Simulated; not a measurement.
Run report: Al$_{2}$O$_{3}$, single-point calculation

System: Al$_{2}$O$_{3}$ (Cmcm, 10 atoms in the cell).
Method: DFT LDA, scalar-relativistic, plane waves, PAW, no spin polarisation.

The structure derives from a Materials Project entry. Figures and captions count atoms from 1; the log counts them from 0 in places.

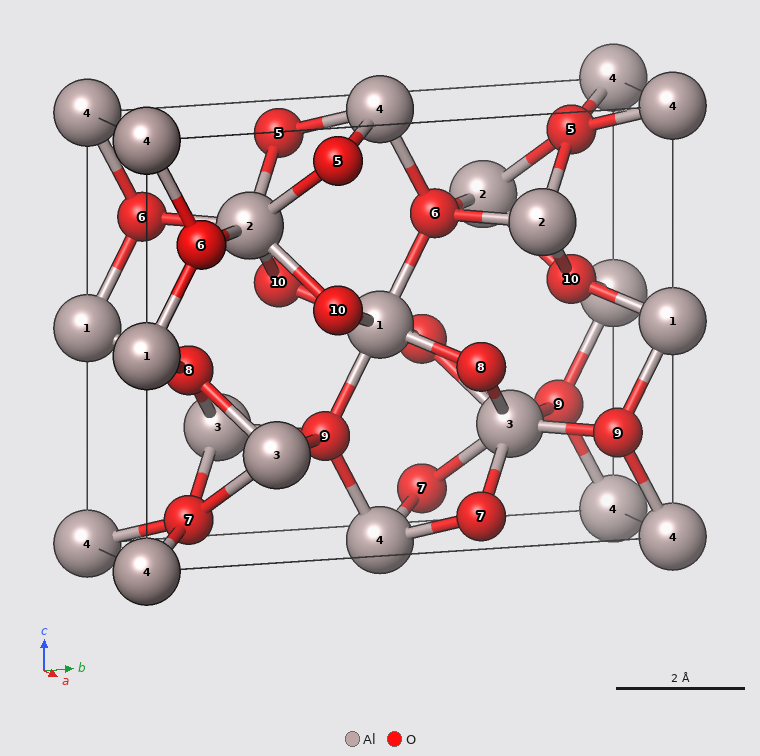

**Figure 1.** The structure (ball-and-stick view of the cell 2 times as large as that of the calculation, set on its symmetry axes, seen slightly off an axis; atoms are numbered from 1 in the order of the input). An atom can appear more than once, as a periodic image. Near neighbours in the periodic cell (some may lie outside the picture): Al has 6 O at 1.85 to 2.03 Å; O has 4 Al at 1.85 to 2.03 Å.

### The input
```yaml
crystal:
  lattice:
    - [1.3199567671, -4.3945328002, 0.0]
    - [1.3199567671, 4.3945328002, 0.0]
    - [0.0, 0.0, 6.850440153]
  atoms:
    - { symbol: Al, position: [0.0, 0.0, 0.5] }
    - { symbol: Al, position: [0.2475594777, 0.7524405223, 0.75] }
    - { symbol: Al, position: [0.7524405223, 0.2475594777, 0.25] }
    - { symbol: Al, position: [0.0, 0.0, 0.0] }
    - { symbol: O, position: [0.6361152298, 0.3638847702, 0.9235214306] }
    - { symbol: O, position: [0.895822806, 0.104177194, 0.75] }
    - { symbol: O, position: [0.3638847702, 0.6361152298, 0.0764785694] }
    - { symbol: O, position: [0.3638847702, 0.6361152298, 0.4235214306] }
    - { symbol: O, position: [0.104177194, 0.895822806, 0.25] }
    - { symbol: O, position: [0.6361152298, 0.3638847702, 0.5764785694] }
basis:
  ecutwfc: 420
kpoints:
  mp_grid: { grid: [10, 10, 4] }
hamiltonian:
  xc: lda
scf:
  occupations: { method: gaussian, width: 0.05 }
output:
  forces: true
  stress: true
  eigenvalues: true
```

Run as:
```bash
dft run input.yaml --threads 2 --pin off --max-ram 5120MiB --backend cpu --events-out ev --progress --plain --runs-dir out
```

### The program's output
```
Engine: dft, x86_64-unknown-linux-gnu
Pseudopotentials: kind: paw
Pseudopotential: Al, paw, valence charge 3, recommended cutoff 420 eV (normal), Al.paw
Pseudopotential: O, paw, valence charge 6, recommended cutoff 420 eV (normal), O.paw
Functional definition: SPW92
  exchange = slater_x
  correlation = pw_c
Crystal: 10 atoms, lattice volume = 79.473 Å³
Basis set: ecut = 420 eV, 1581 PW (Γ)
Bands: 34, of which v1, the nominal top of the filled ones, is band 24 counted from 1 (23 counted from 0)
Symmetry: 8 space group operations
Space group: Cmcm (ITA 63), of the structure as read, at distance tolerance 4.3e-5 Å
k-points: 93 of 400
Non-local potential: Al, projectors of the file, l = 0: 2, l = 1: 2, l = 2: 1
Non-local potential: O, projectors of the file, l = 0: 2, l = 1: 2, l = 2: 1
PAW form: soft (Blöchl's): semilocal exchange-correlation on the pseudo side does not see the compensation charge
PAW frozen core: Al, regenerated for the run's functional, and the local potential with it (the file was generated under x = pbe(κ = 0.804, μ = 0.2195149727645171), c = pbe(β = 0.06672455060314922))
PAW frozen core: O, regenerated for the run's functional, and the local potential with it (the file was generated under x = pbe(κ = 0.804, μ = 0.2195149727645171), c = pbe(β = 0.06672455060314922))
PAW one-centre angular grid: Al, 110 points (default); XC on 64 Gauss nodes
PAW one-centre angular grid: O, 110 points (default); XC on 64 Gauss nodes
Initial density: superposition of atomic densities (neutral atoms: chi_scale 0, normalization atom), corrected by the library's trained network
Initial wavefunctions: pseudopotential atomic-orbital guess
Functional: x = slater, c = lda
SCF iter   1: F=—  HF=-5397.253003 eV  |F-HF|=—  |Δ(HF+E_count)|=         —  Δρ=1.77e-2  dr2=2.06e-1  ethr=1.77e-3  ⟨swp⟩=7.7  Hψ=16958  notcnv=0  defer=78
preconditioner: auto → Resta (q_TF=auto, 2.508 Å⁻¹)  ε∞=3.9  [insulator: Δε(μ)=4.708 eV  Ē_g=17.058 eV  σ=0.050 eV  W_gap=1.00  n_scr=18 (ndim 8)  ℏωp=28.9 eV  f_vac=0.000  D(μ)=0.00/eV (n_scr^D=0)  ε∞_Penn≈3.9]
SCF iter   2: F=—  HF=-5397.190579 eV  |F-HF|=—  |Δ(HF+E_count)|=   6.24e-2  Δρ=3.86e-3  dr2=5.17e-3  ethr=4.30e-4  ⟨swp⟩=2.5  Hψ=6200  notcnv=0  defer=304
SCF iter   3: F=—  HF=-5397.189354 eV  |F-HF|=—  |Δ(HF+E_count)|=   1.22e-3  Δρ=1.93e-3  dr2=1.43e-3  ethr=1.08e-5  ⟨swp⟩=1.1  Hψ=2865  notcnv=0  defer=211
automatic band count: iteration 3 solves 33 bands in place of 34: the levels show a gap, and the empty bands left out lie too high to hold charge; the band table lists the bands solved (type scf.n_extra_bands for more)
SCF iter   4: F=—  HF=-5397.188901 eV  |F-HF|=—  |Δ(HF+E_count)|=   4.52e-4  Δρ=1.44e-4  dr2=1.02e-5  ethr=2.98e-6  ⟨swp⟩=2.0  Hψ=4577  notcnv=0  defer=211
SCF iter   5: F=—  HF=-5397.188902 eV  |F-HF|=—  |Δ(HF+E_count)|=   8.73e-7  Δρ=1.07e-4  dr2=6.03e-6  ethr=2.13e-8  ⟨swp⟩=2.0  Hψ=4867  notcnv=0  defer=211
SCF iter   6: F=-5397.188901 eV  HF=-5397.188901 eV  |F-HF|=4.59e-8  |Δ(HF+E_count)|=   1.62e-6  Δρ=1.17e-5  dr2=7.96e-8  ethr=2.08e-10  ⟨swp⟩=9.6  Hψ=16048  notcnv=0
SCF 1 converged in 6 iterations: F = -5397.188901 eV  dr2 = 7.96e-8
  greatest PAW one-centre occupation: 0.856 electrons in one spin orbital (limit 2), on the O atom at site 8 (counted from 0), in its partial waves of l = 0
SCF converged after 6 iterations
Free energy (F): -5397.188901 eV
Harris-Foulkes:  -5397.188901 eV  (|F-HF|=4.59e-8)
Internal energy: -5397.188901 eV  (E = F + TS)
E sigma→0 (E₀):  -5397.188901 eV
Fermi energy:    11.983135 eV
--- Per-component energies (eV) ---
  E_band       = 105.035646
  E_kinetic    = 1181.290914
  E_local      = -1842.254818  (includes V_loc(G=0)·N_el)
  E_nonlocal   = 338.143400
  E_hartree    = 681.873968
  E_xc         = -605.869848
  E_vxc        = -694.442421  (∫ρ·V_xc dr)
  E_paw        = -2660.010092  (= ΣΔE_a)
  E_vpaw       = -241.461438  (= ΣTr[D̂ρ^β])
  E_aug_tail   = 0.015549  (compensation charges beyond the density's cutoff)
  E_ewald      = -2491.182367
  E_core_change = 0.804395  (= ΣΔE_core)
  E_smearing   = -0.000000  (= −TS)
  E_closure    = 0.000000  (closes the sum)
  Σ components = -5397.188901   (vs F -5397.188901, Δ=0.00e0)
--- Forces (eV/Å), atoms counted from 1 ---
  atom   1  Al    -0.00000000     0.00000000     0.00000000
  atom   2  Al     0.00000000    -0.00080472     0.00000000
  atom   3  Al     0.00000000     0.00080472     0.00000000
  atom   4  Al     0.00000000     0.00000000    -0.00000000
  atom   5  O      0.00000000    -0.00184540    -0.00111114
  atom   6  O      0.00000000     0.00105072     0.00000000
  atom   7  O      0.00000000     0.00184540     0.00111114
  atom   8  O      0.00000000     0.00184540    -0.00111114
  atom   9  O      0.00000000    -0.00105072     0.00000000
  atom  10  O      0.00000000    -0.00184540     0.00111114
  max |Σ_I F_I| component: 3.47e-18 eV/Å
--- Stress (GPa, compression-positive) ---
       -0.000899       0.000000       0.000000
        0.000000       0.015565       0.000000
        0.000000       0.000000       0.029311
  P = ⅓ Tr σ = 0.0147 GPa (0.147 kbar)
--- Band table (eV; the first three rows and the last of 93) ---
  k-point 0: bands = ["-10.8556", "-9.1776", "-9.0907", "-8.3249", "-7.6537", "-7.5085", "1.2728", "3.0939", "3.3000", "3.6381", "4.1226", "4.7719", "4.9320", "6.8440", "6.9879", "7.2216", "7.4103", "7.5354", "7.7533", "7.9243", "8.1212", "8.4462", "8.7142", "9.5492", "14.4170", "16.3103", "18.4474", "18.6499", "19.4898", "19.8084", "21.1352", "21.3627", "21.3762"]
  k-point 1: bands = ["-10.7338", "-9.8244", "-8.4313", "-8.2434", "-7.8198", "-7.5360", "1.3537", "2.2654", "3.1921", "3.8401", "4.3206", "5.0558", "6.0309", "6.6045", "6.9024", "7.0453", "7.3109", "7.5355", "7.8434", "7.9921", "8.0864", "8.1676", "8.6895", "9.1207", "14.8547", "16.2506", "18.2424", "19.0985", "19.2247", "19.6921", "20.8710", "21.1483", "21.8909"]
  k-point 2: bands = ["-10.3788", "-10.3788", "-8.0786", "-8.0786", "-7.8259", "-7.8259", "1.6481", "1.6481", "3.2371", "3.2371", "5.3795", "5.3795", "6.5019", "6.5019", "7.0490", "7.0490", "7.2869", "7.2869", "7.5830", "7.5830", "8.1903", "8.1903", "8.6703", "8.6703", "15.7026", "15.7026", "18.5264", "18.5264", "19.6489", "19.6489", "20.9375", "20.9375", "21.5879"]
  k-point 92: bands = ["-9.4232", "-9.4232", "-9.3522", "-9.3522", "-7.7955", "-7.7955", "1.7354", "1.7354", "4.3563", "4.3563", "5.0039", "5.0039", "6.6974", "6.6974", "6.7563", "6.7563", "7.3960", "7.3960", "7.6774", "7.6774", "8.2006", "8.2006", "8.3985", "8.3985", "16.5933", "16.5933", "17.4561", "17.4561", "18.5267", "18.5267", "20.2783", "20.2783", "22.2495"]
```

### Summary

- outcome: converged
- space group (tolerance 0.01 Å): Cmcm (63)
- electrons treated: 48
- free energy: −5397.1889 eV
- Fermi energy: 11.983 eV
- gap on the k-point mesh: 4.87 eV
- pressure: 0.01 GPa
- largest force (length of the vector): 0.002 eV/Å
- hardware: 2 threads of AMD EPYC (Zen 5), 32 GiB of memory available, shared host
- wall time: 1.9 s (CPU time 3.8 s)
- peak memory: 0.48 GiB
